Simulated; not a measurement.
# AsN (model structure) sheet: optical absorption, part 2 of 2

Wanted: the polarisability per area and the absorbance of a AsN (model structure) sheet. The cell was made here by substitution or stacking, whether or not such a phase is known.

DFT, PBE, plane-wave PAW, default files, scalar-relativistic, independent-particle optical response without local fields.

So far: Starting point; Relaxation.

## Step 3: Ground state and bands

First the ground state: is it a metal or has it a gap?

This step: DFT, PBE, plane-wave PAW, default files, scalar-relativistic, ground state.

The cell differs from the one that the last finished run ended in (c 27.888 → 17.320 Å).

input.yaml

```yaml
crystal:
  lattice:
    - [3.9585859748, 0.0, 0.0]
    - [0.0, 2.9549203587, 0.0]
    - [0.0, 0.0, 17.32]
  atoms:
    - { symbol: As, position: [0.7127973704, 0.5, 0.5668588936] }
    - { symbol: As, position: [0.4145452346, 0.5, 0.4331411064] }
    - { symbol: "N", position: [0.0091826779, 0.0, 0.5395346635] }
    - { symbol: "N", position: [0.1181599271, 0.0, 0.4604653365] }
kpoints:
  mp_grid: { grid: [7, 9, 1] }
  band_path:
    path:
      - [0.0, 0.0, 0.0]
      - [-0.5, 0.0, 0.0]
      - [-0.5, -0.5, 0.0]
      - [0.0, -0.5, 0.0]
      - [0.0, 0.0, 0.0]
      - [-0.5, -0.5, 0.0]
    npoints: 12
scf:
  occupations: { method: fermi_dirac, width: 0.05 }
  n_extra_bands: 8
hamiltonian:
  xc: pbe
  pseudopotentials: { kind: paw }
output:
  forces: true
  stress: true
  populations: true
  write_bands: true
  write_density: true
  write_potential: true
  elf: true
  volumetric_format: npy
```

Command:

```console
$ dft run input.yaml --threads 4 --pin off --max-ram 8192MiB --backend cpu --events-out ev --progress --plain --runs-dir out
```

Numbers of over 12 decimals in the logs are rounded to 6 here.

What it wrote:

```text
[...]
Crystal: 4 atoms, lattice volume = 202.597 Å³
Basis set: ecut = 420 eV, 3929 PW (Γ), exchange–correlation on 54×40×240 points (8 copies of the dense FFT grid, shifted against one another)
Bands: 28, of which v1, the nominal top of the filled ones, is band 20 counted from 1 (19 counted from 0)
Symmetry: 4 space group operations
[...]
k-points: 20 of 63
[...]
SCF iter   1: F=—  HF=-10477.677873 eV  |F-HF|=—  |Δ(HF+E_count)|=         —  Δρ=3.72e-3  dr2=2.76e-2  ethr=1.77e-3  ⟨swp⟩=7.0  Hψ=2711  notcnv=0  defer=6
[...]
SCF iter   7: F=-10477.675585 eV  HF=-10477.675585 eV  |F-HF|=1.49e-8  |Δ(HF+E_count)|=   7.06e-8  Δρ=2.31e-6  dr2=7.63e-9  ethr=2.50e-10  ⟨swp⟩=10.4  Hψ=3696  notcnv=0
SCF 1 converged in 7 iterations: F = -10477.675585 eV  dr2 = 7.63e-9
[...]
NSCF: frozen V_eff on 61 k-points
WARN: The output density's exchange-correlation potential varies sharply where the density is thin. Do not read a vacuum level from v_tot or v_xc, or from such a field of the output density. On a cell that repeats whose density bears no net charge and no dipole along the vacuum's axis use v_es (v_loc + v_h of the components); under efield.dipole_correction with no amplitude use v_es + v_field, which holds any externa [...]
SCF converged after 7 iterations
Free energy (F): -10477.675585 eV
[...]
Internal energy: -10477.675581 eV  (E = F + TS)
E sigma→0 (E₀):  -10477.675583 eV
Entropy (-TS):   -0.000004 eV (-0.001 meV/atom)
Fermi energy:    -0.230315 eV
[...]
--- Forces (eV/Å), atoms counted from 1 ---
  atom   1  As     0.00060852     0.00000000    -0.00107945
  atom   2  As    -0.00060852     0.00000000     0.00107945
  atom   3  N      0.00153365     0.00000000    -0.00098987
  atom   4  N     -0.00153365     0.00000000     0.00098987
  max |Σ_I F_I| component: 4.34e-19 eV/Å
--- Stress (GPa, compression-positive) ---
        0.000492       0.000000       0.002717
        0.000000       0.001630       0.000000
        0.002717       0.000000      -0.002831
  P = ⅓ Tr σ = -0.0002 GPa (-0.002 kbar)
--- Band table (eV; the first three rows and the last of 20) ---
  k-point 0: bands = [... 16 lower, -6.0973, -2.9843, -2.5278, -0.7800, 0.6815, 2.1344, 2.8436, 3.7107, ... 4 higher]
  k-point 1: bands = [... 16 lower, -6.1412, -3.1464, -2.9329, -0.7509, 0.8766, 2.4224, 3.3820, 3.8754, ... 4 higher]
  k-point 2: bands = [... 16 lower, -5.8476, -3.7544, -2.8528, -0.7674, 1.3829, 1.8878, 3.9702, 4.0638, ... 4 higher]
  k-point 19: bands = [... 16 lower, -5.5900, -4.3199, -2.1670, -1.5510, 0.8857, 2.2814, 3.2612, 4.8914, ... 4 higher]
--- Löwdin populations: 4 sites ---
  site symbol       q [e]
     0     As     14.4703
     1     As     14.4703
     2      N      5.4329
     3      N      5.4329
  spilling = 0.004838 (of n_electrons = 40.000000)
```

Elapsed: 5.4 s, on 4 threads of Intel Xeon Platinum 8488C (Sapphire Rapids), shared host; peak memory 0.6 GiB.

In the SCF lines HF is the Harris–Foulkes energy and dr2 the Hartree energy of the density residual, in eV; the loop may stop once dr2 is under the threshold and the program's other checks hold. Hψ counts applications of the Hamiltonian.

This step gave:

- free energy: -10477.6756 eV
- Fermi energy: -0.2303 eV
- gap by band count: 1.042 eV
- electrons: 40
- symmetry operations: 4
- gap on the path: 0.7974 eV
- least direct gap on the path: 1.461 eV

There is a gap, 0.80 eV on the path, so no carriers' term is needed.

Electronic bands along the path, in eV, zero at the Fermi level; v1 is the highest filled band, c1 the lowest empty one:

```
point     v4     v3     v2     v1    c1    c2    c3    c4
    Γ  -5.87  -2.75  -2.30  -0.55  0.91  2.37  3.07  3.94
    X  -4.55  -2.43  -1.62  -1.20  0.95  2.25  3.39  5.44
    S  -5.38  -4.39  -1.97  -1.13  1.00  2.44  3.61  5.22
    Y  -5.06  -2.34  -1.97  -1.90  0.48  1.57  2.94  3.99
    Γ  -5.87  -2.75  -2.30  -0.55  0.91  2.37  3.07  3.94
    S  -5.38  -4.39  -1.97  -1.13  1.00  2.44  3.61  5.22
```

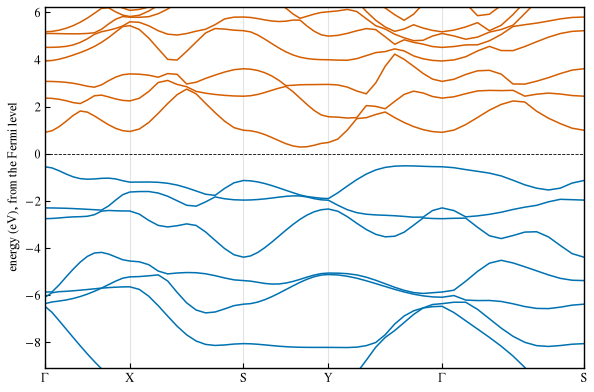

Electronic bands along the path; lines of filled and empty bands in two colours.

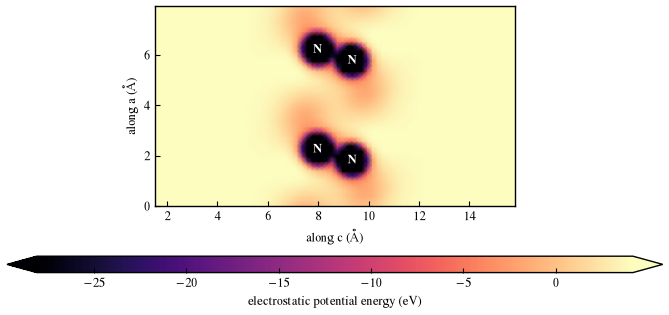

Electrostatic potential energy in the ca plane at fractional y = 0.000, with atoms of N within 0.2 Å of it. With pseudopotentials it is smooth inside the atoms' cores, unlike the true potential. The map starts off the cell's origin, so that atoms lie inside it. The far vacuum is left out of the map.

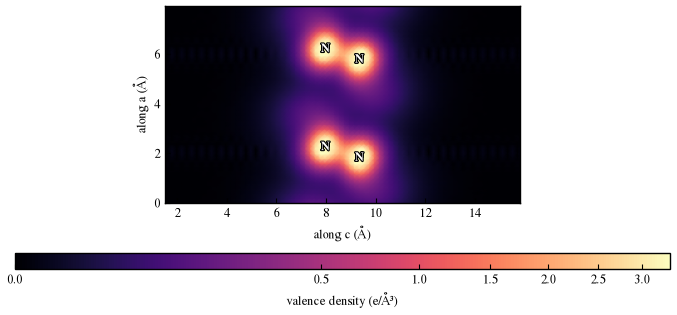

Valence density in the ca plane at fractional y = 0.000, with atoms of N within 0.2 Å of it. It is the smooth field of the valence electrons, not physical close to the nuclei. The map starts off the cell's origin, so that atoms lie inside it. The colour scale is stretched toward low values. The far vacuum is left out of the map.

## Step 4: Spectrum

The spectrum is a sum over vertical transitions between filled and empty bands at the fixed density, so many empty bands are needed.

This step: DFT, PBE, plane-wave PAW, default files, scalar-relativistic, independent-particle optical response without local fields.

input.yaml, the sections that differ from step 3:

```yaml
kpoints:
  mp_grid: { grid: [7, 9, 1] }
scf:
  occupations: { method: fixed }
output:
  optics:
    e_range: [0, 20]
    de: 0.05
    sigma: 0.1
    nscf_kmesh: { grid: [12, 16, 1] }
    bands: { spectra_wanted_up_to: 20 }
# crystal, hamiltonian: as in step 3
```

What it wrote:

```text
[...]
Crystal: 4 atoms, lattice volume = 202.597 Å³
Basis set: ecut = 420 eV, 3929 PW (Γ)
Bands: 24, of which v1, the nominal top of the filled ones, is band 20 counted from 1 (19 counted from 0)
Symmetry: 4 space group operations
[...]
k-points: 20 of 63
[...]
SCF iter   1: F=—  HF=-10477.677728 eV  |F-HF|=—  |Δ(HF+E_count)|=         —  Δρ=3.73e-3  dr2=2.72e-2  ethr=1.77e-3  ⟨swp⟩=5.1  Hψ=1907  notcnv=0  defer=38
[...]
SCF iter  10: F=-10477.675557 eV  HF=-10477.675557 eV  |F-HF|=9.09e-12  |Δ(HF+E_count)|=  1.82e-11  Δρ=1.66e-8  dr2=4.91e-13  ethr=1.00e-12  ⟨swp⟩=7.4  Hψ=1648  notcnv=0
SCF 1 converged in 10 iterations: F = -10477.675557 eV  dr2 = 4.91e-13
[...]
output.optics: what the bands over the 87 summed would add to eps1, eps2 and the energy-loss function is held between a lower and an upper bound (6 Lanczos steps). eps1, eps2 and their loss function (loss_summed_bands) are given on every row as the summed bands alone make them. Along an axis, on a row where the two bounds hold the loss function to about 1 % of the greater of itself and 0.5 % of |1/eps|, its cell (loss_completed) is given, with the completed eps1 and eps2 that it is formed of (a cell that is left empty reads nan in the table and null in the record). The two bounds hold it so along every axis on all 401 rows up to 20.000 eV. [rest of the remark cut]
SCF converged after 10 iterations
Free energy (F): -10477.675557 eV
[...]
Internal energy: -10477.675557 eV  (E = F + TS)
E sigma→0 (E₀):  -10477.675557 eV
Fermi energy:    -0.750839 eV
[...]
--- Band table (eV; the first three rows and the last of 20) ---
  k-point 0: bands = [... 16 lower, -6.0972, -2.9842, -2.5277, -0.7799, 0.6817, 2.1345, 2.8441, 3.7123]
  k-point 1: bands = [... 16 lower, -6.1411, -3.1463, -2.9328, -0.7508, 0.8767, 2.4225, 3.3827, 3.8771]
  k-point 2: bands = [... 16 lower, -5.8476, -3.7544, -2.8528, -0.7674, 1.3830, 1.8879, 3.9703, 4.0643]
  k-point 19: bands = [... 16 lower, -5.5900, -4.3198, -2.1669, -1.5510, 0.8858, 2.2814, 3.2613, 4.8914]
```

It took 45 s on 4 threads; peak memory 1.5 GiB; 2.9 min of CPU time.

Numbers from this step:

- static polarisability along x: 4.535 Å
- onset (0.5 % absorbance, or the direct gap if higher): 1.462 eV
- strongest absorbance peak: 9.025 eV
- peak absorbance: 16.76 %
- least direct gap on the mesh: 1.462 eV
- bands summed: 87
- spectra valid up to: 27.54 eV
- program's estimate of the k-sum error in Im epsilon: 0.15 %
- electrons in the f-sum: 17.63

The absorbance of the free sheet has structure finer than the step of the table below, so its rows give means over 1 eV, whole bins alone (the curve runs from 0 to 20 eV). Peaks (eV: height): E ∥ x 1.6: 6.28, 4.0: 9.80, 5.8: 11.7, 7.5: 15.0, 9.0: 16.7, 10.9: 10.1, 12.7: 8.35; E ∥ y 2.1: 9.74, 2.9: 8.36, 4.5: 14.5, 5.3: 19.5, 8.2: 17.3, 8.9: 14.8.

Absorbance of the free sheet against photon energy; means over each step:

| photon energy (eV) | E ∥ x (%) | E ∥ y (%) |
| --- | --- | --- |
| 1 | 0.358 | 1.3e-4 |
| 2 | 5.62 | 4.15 |
| 3 | 4.42 | 6.17 |
| 4 | 8.34 | 9.62 |
| 5 | 8.22 | 13.6 |
| 6 | 9.58 | 9.60 |
| 7 | 9.80 | 11.0 |
| 8 | 10.8 | 14.6 |
| 9 | 12.3 | 13.6 |
| 10 | 6.53 | 9.42 |
| 11 | 7.40 | 6.75 |
| 12 | 5.69 | 4.68 |
| 13 | 7.52 | 3.90 |
| 14 | 5.58 | 3.37 |
| 15 | 4.68 | 3.17 |
| 16 | 3.97 | 2.46 |
| 17 | 3.45 | 2.42 |
| 18 | 2.65 | 1.94 |
| 19 | 2.07 | 1.99 |

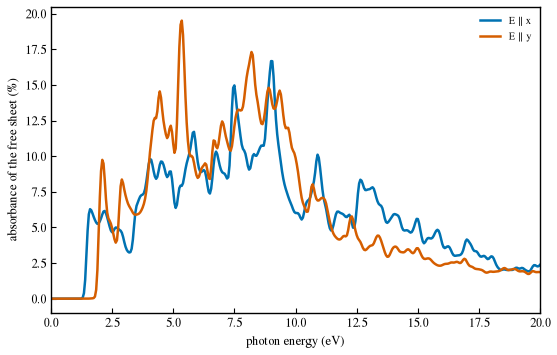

Absorbance of the free sheet against photon energy.

The Im polarisability per area has structure finer than the step of the table below, so its rows give means over 1 eV, whole bins alone (the curve runs from 0 to 20 eV). Peaks (eV: height): E ∥ x 1.6: 6.59, 4.0: 4.23, 5.8: 3.58, 7.5: 3.71, 9.0: 3.53; E ∥ y 2.1: 8.11, 2.9: 4.96, 4.5: 6.05, 5.3: 7.22, 8.2: 4.06.

The Im polarisability per area by photon energy; means over each step:

```
photon energy (eV)  E ∥ x (Å)  E ∥ y (Å)
                 1      0.401     1.4e-4
                 2       4.81       3.24
                 3       2.46       3.46
                 4       3.58       4.17
                 5       2.84       5.00
                 6       2.81       2.82
                 7       2.45       2.79
                 8       2.40       3.39
                 9       2.49       2.78
                10       1.10       1.67
                11       1.15       1.04
                12      0.792      0.644
                13      0.987      0.492
                14      0.666      0.392
                15      0.516      0.344
                16      0.408      0.248
                17      0.330      0.230
                18      0.238      0.172
                19      0.175      0.168
```

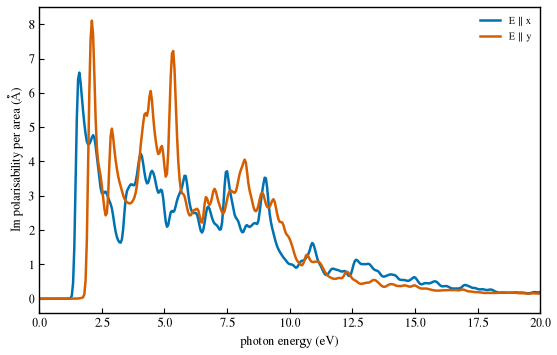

Im polarisability per area against photon energy.

Re polarisability per area against photon energy:

```csv
photon energy (eV),E ∥ x (Å),E ∥ y (Å)
0,4.53,4.35
2,3.32,9.96
4,2.22,4.29
6,-0.221,-0.430
8,-0.641,0.126
10,-1.05,-2.07
12,-0.681,-1.10
14,-0.719,-0.782
16,-0.708,-0.608
18,-0.526,-0.475
20,-0.344,-0.393
```

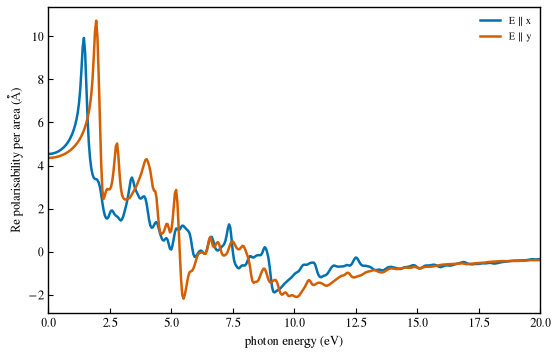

Re polarisability per area against photon energy.

## Step 5: Static response with local fields

Perturbation theory gives the static response with local fields and the functional's kernel, and it needs no empty bands.

This step: DFT, PBE, plane-wave PAW, default files, scalar-relativistic, static field response by perturbation theory with local fields.

input.yaml, the sections that differ from step 4:

```yaml
crystal:
  lattice:
    - [3.9585859748, 0.0, 0.0]
    - [0.0, 2.9549203587, 0.0]
    - [0.0, 0.0, 17.32]
  atoms:
    - { symbol: As, position: [0.7127973704, 0.5, 0.5668588936] }
    - { symbol: As, position: [0.4145452346, 0.5, 0.4331411064] }
    - { symbol: "N", position: [0.0091826779, 0.0, 0.5395346635] }
    - { symbol: "N", position: [0.1181599271, 0.0, 0.4604653365] }
  periodic: [true, true, false]
dielectric: {}
# kpoints, scf, hamiltonian: as in step 4
# output: removed
```

What it wrote:

```text
[...]
Warning: crystal.symmetry: narrowed to the stabiliser of the run's FFT grids — unitary ops 4 → 2. A dielectric: run reduces its k-points by its symmetry operations and, unless it solves one direction alone, fills in the field directions that it does not solve by them, which is exact only for operations that map its FFT grids onto themselves: under any other, a row that it fills in would bear another direction's share of the grids' error, or an atom's Born charges a like atom's. Excluded: 2 operations. The run can therefore solve more perturbations, solve them on more k-points, or both, and cost more. [rest of the remark cut]
[...]
Crystal: 4 atoms, lattice volume = 332.578 Å³
Basis set: ecut = 420 eV, 6443 PW (Γ), exchange–correlation on 54×40×384 points (8 copies of the dense FFT grid, shifted against one another)
Bands: 24, of which v1, the nominal top of the filled ones, is band 20 counted from 1 (19 counted from 0)
Symmetry: 4 space group operations
k-points: 32 of 63 (irreducible under 1 space group operation, time reversal used)
[...]
SCF iter   1: F=—  HF=-10477.678771 eV  |F-HF|=—  |Δ(HF+E_count)|=         —  Δρ=2.89e-3  dr2=2.68e-2  ethr=1.77e-3  ⟨swp⟩=6.3  Hψ=3451  notcnv=0  defer=64
[...]
SCF iter   9: F=-10477.675510 eV  HF=-10477.675510 eV  |F-HF|=7.82e-11  |Δ(HF+E_count)|=  6.91e-10  Δρ=9.60e-8  dr2=2.22e-11  ethr=1.00e-12  ⟨swp⟩=13.2  Hψ=3834  notcnv=0
SCF 1 converged in 9 iterations: F = -10477.675510 eV  dr2 = 2.22e-11
[...]
DFPT response loops at Γ: preconditioner auto → none (the input reference at scf.mixing.eps_inf says where Resta's filter doesn't serve); β = 0.50; Broyden in place of MSR1
── the response to a field inside a basis, on 12×16×1 k-points: an SCF that follows is theirs, and a resumed run solves both again ──
Bands: 21, of which v1, the nominal top of the filled ones, is band 20 counted from 1 (19 counted from 0)
k-points: 48 of 192 (irreducible under 2 space group operations, time reversal used)
[...]
Eigensolver: Dense (48 Hₖ)
SCF iter   1: F=—  HF=-10477.669511 eV  |F-HF|=—  |Δ(HF+E_count)|=         —  Δρ=8.66e-5  dr2=7.05e-6  ethr=1.00e-1
[...]
SCF iter   4: F=-10477.669518 eV  HF=-10477.669518 eV  |F-HF|=1.76e-8  |Δ(HF+E_count)|=   9.59e-9  Δρ=2.60e-6  dr2=2.70e-8  ethr=3.40e-10
SCF 1 converged in 4 iterations: F = -10477.669518 eV  dr2 = 2.70e-8
[...]
SCF converged after 9 iterations
Free energy (F): -10477.675510 eV
[...]
Internal energy: -10477.675510 eV  (E = F + TS)
E sigma→0 (E₀):  -10477.675510 eV
Fermi energy:    -4.936134 eV
[...]
--- Band table (eV; the first three rows and the last of 32) ---
  k-point 0: bands = [... 16 lower, -10.2826, -7.1696, -6.7131, -4.9653, -3.5038, -2.0509, -1.3438, -0.4115]
  k-point 1: bands = [... 16 lower, -10.3265, -7.3316, -7.1182, -4.9361, -3.3088, -1.7628 (-1.7628°), -0.8082, -0.2580]
  k-point 2: bands = [... 16 lower, -10.0329, -7.9397, -7.0381, -4.9527, -2.8024, -2.2974, -0.2150, -0.1251]
  k-point 31: bands = [... 16 lower, -9.0895, -7.3871, -6.2382, -5.5604, -2.7544, -1.5287, -1.1283, 0.1444]
  ° read free of the cell's end (the report's vacuum.weakly_bound_levels)
--- Dielectric response (ions clamped): 3 representative field directions + reference, inside a basis on a mesh of 192 k-points (Σ response iterations 21) ---
  ε∞ (high-frequency dielectric tensor):
        2.812416     0.000000     0.024500
        0.000000     2.832454     0.000000
        0.024500     0.000000     1.164550
  α∞ (the layer's polarisability for a field applied outside it; Å, Gaussian; ε∞ is over the cell's 28.432 Å):
        4.100674     0.000000     0.055432
        0.000000     4.146010     0.000000
        0.055432     0.000000     0.372303
  Born effective charges Z* (e; rows j = field, columns β = displacement):
    site 0:
         1.79139    0.00000   -0.28413
         0.00000    2.11333    0.00000
         0.04413    0.00000    0.09839
    site 1:
         1.79139    0.00000   -0.28413
         0.00000    2.11333    0.00000
         0.04413    0.00000    0.09839
    site 2:
        -1.79139    0.00000    0.28413
         0.00000   -2.11333    0.00000
        -0.04413    0.00000   -0.09839
    site 3:
        -1.79139    0.00000    0.28413
         0.00000   -2.11333    0.00000
        -0.04413    0.00000   -0.09839
  Z* charge neutrality: 4.034e-3 e pre-enforcement
  solved inside a basis spanned on kpoints, on 12×16×1 k-points: ε∞ is read to err by 1.2e-2, Z* by 1.8e-2 e (field_mesh: kpoints solves on kpoints); Z* is corrected for what the basis lacks
```

The job ended after 76 s (4 threads; peak memory 1.8 GiB; 4.6 min of CPU time).

This step gave:

* static polarisability along x: 4.101 Å

Polarisability per area with local fields (Å):

```
4.10 0.00 0.06
0.00 4.15 0.00
0.06 0.00 0.37
```

Diagonal elements. Born, by row:

```
atom  Z*xx (e)  Z*yy (e)  Z*zz (e)
 As1     1.791     2.113     0.098
 As2     1.791     2.113     0.098
  N3    -1.791    -2.113    -0.098
  N4    -1.791    -2.113    -0.098
```

The principal values of the polarisability per area with local fields are 0.37, 4.10 and 4.15 Å.

## Step 6: Outcome

| Item | Value |
| --- | --- |
| gap on the path | 0.797 eV |
| least direct gap on the path | 1.46 eV |
| static polarisability along x | 4.53 Å |
| onset (0.5 % absorbance, or the direct gap if higher) | 1.46 eV |
| strongest absorbance peak | 9.02 eV |
| peak absorbance | 16.8 % |
| static polarisability along x (static response with local fields) | 4.10 Å |

At this level (PBE, independent particles) the AsN sheet has a static in-plane polarisability of 4.53 Å (4.10 Å with local fields) and absorbs 6.0 % of green light at normal incidence (E ∥ x). The gap is indirect (0.80 eV), so absorption without phonons can begin only at the direct gap of 1.46 eV. Lines 0.1 eV wide carry a tail of absorption under the direct gap, past the threshold already at 1.36 eV. In the base run the highest peak of the absorbance is 16.8 % of normally incident light, at 9.02 eV (E ∥ x, up to 20 eV). With local fields and the functional's kernel the static response is 4.10 against 4.53 for independent particles (-10 %). In the base spectrum excitons and phonon-assisted transitions are missing, and so are local fields; PBE gaps are as a rule too small, which pulls the onset down and the polarisability up. In the base run ε includes the program's bounded estimate of what the bands above those summed add. In the base run the cell is 17.3 Å high, and the in-plane polarisability is (ε − 1) times that height over 4π; a run in another cell uses its own height.

[Logs are printed without paths, hosts, clocks, repeated set-up lines and the standing remarks that a program may print on its own settings, such as how far it seeks lower states.]

[Hosts, paths, dates, database ids (printed as entryN), source tags and the programs' standing remarks are cut or masked in the printed files.]
